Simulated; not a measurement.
# Electronic density of states of square CdCl₂ monolayer

Square CdCl₂ monolayer, a = 3.884 Å in the plane. Computed with PBEsol (a plane-wave cutoff of 420 eV and 8 × 8 × 1 k-points). The curves are smoothed (Gaussian, σ = 0.15 eV). Zero is the top of the valence band. Much of the empty weight without a curve is what the projection leaves unassigned; the run counts them as Cd 5p, though other empty shells have a part in them.

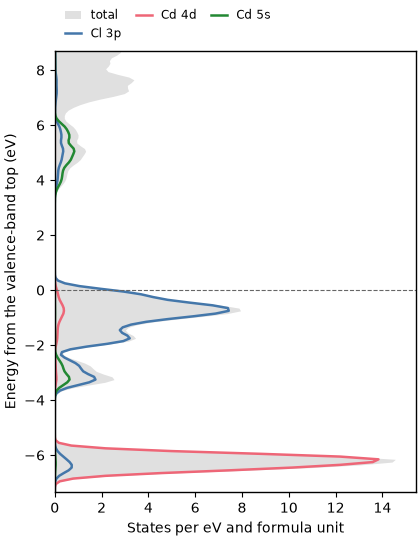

The uppermost 1 eV of the filled states is nearly all Cl 3p (94 %). Above the gap of 3.7 eV, the first 1.5 eV of empty states are mostly Cd 5s (63 %) with Cl 3p (27 %). The filled states in the plot form two groups, 2.2 eV from each other: 12 electrons per formula unit between −3.6 and 0.0 eV (Cl 3p leads) and 10 electrons per formula unit between −6.8 and −5.8 eV (Cd 4d leads).

PBEsol puts filled localised shells such as Cd 4d too high; measured ones lie deeper as a rule. PBEsol as a rule gives too small a gap.

Run time: 15 s on 2 threads of Intel Xeon Platinum 8259CL at 2.50GHz (Skylake/Cascade Lake), shared host (SCF, states at listed k-points, fields at the nuclei and DOS, PBEsol, CdCl2, 3 atoms, k-mesh 8×8×1, cutoff 420 eV).
